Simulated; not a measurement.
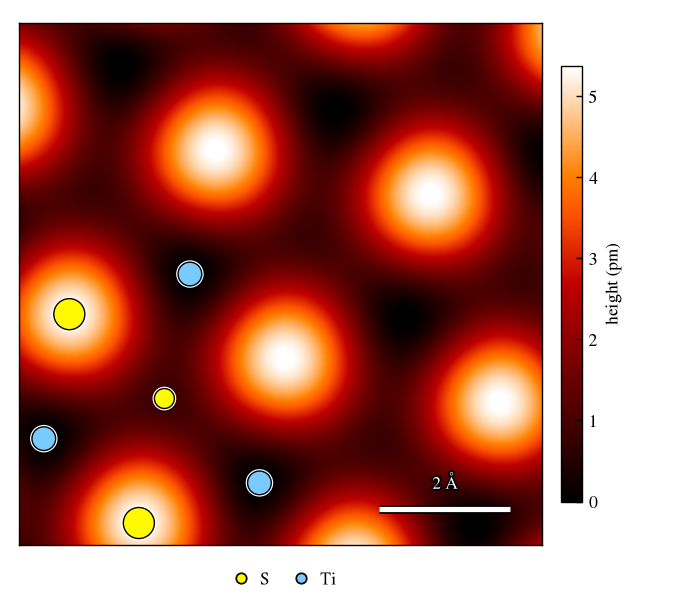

Constant-current image at a set point of 5.3 × 10⁻⁸ e/Å³ of monolayer TiS2, sample bias −1.00 V. The atoms seen from above are drawn over one corner (deeper ones smaller).

Images follow the Tersoff–Hamann model: the current is the local density of the sample's states between the Fermi level and the bias, at the tip's centre. Bias windows are sharp sums over the levels of the k mesh.

These are results of an electronic-structure code, DFT PBE+D3(BJ), scalar-relativistic, plane waves, PAW, not measurements. Cutoff 420 eV, 30 × 30 k-points, Gaussian smearing 0.05 eV, dipole correction. No spin polarisation. No Hubbard term, so a correlated insulator may come out metallic. The run warns that the functional's potential is rough in the thin density of the vacuum, where the tip is; weak contrasts and barriers may feel it.

```xyz
3
Lattice="3.3686 0.0000 0.0000 -1.6843 2.9173 0.0000 0.0000 0.0000 20.8650" Properties=species:S:1:pos:R:3 pbc="T T T"
S     0.0000    0.0000    9.0000
Ti    0.0000    1.9448   10.4325
S     1.6843    0.9724   11.8650
```

Which atoms or sites appear bright, which dark, and how strong is the contrast?

The brightest spots lie over the top S atoms; the darkest points are over the Ti atoms 1.4 Å below the top plane. The corrugation is 5 pm at a mean tip height of 5.0 Å. So weak a contrast (5 pm) depends on the k-mesh and on the tip.

Run times: 3 timed runs behind this (inputs of 3 atoms) needed 8 s to 1.8 min of wall time each, on one thread of Arm Neoverse V1. For example: PBE+D3(BJ) relaxation, 8 s. Launch command: `dft run input.yaml --threads 1 --pin off --max-ram 2211MiB --backend cpu --events-out ev --progress --plain --runs-dir out`. The hosts were shared, and the program was a development build.
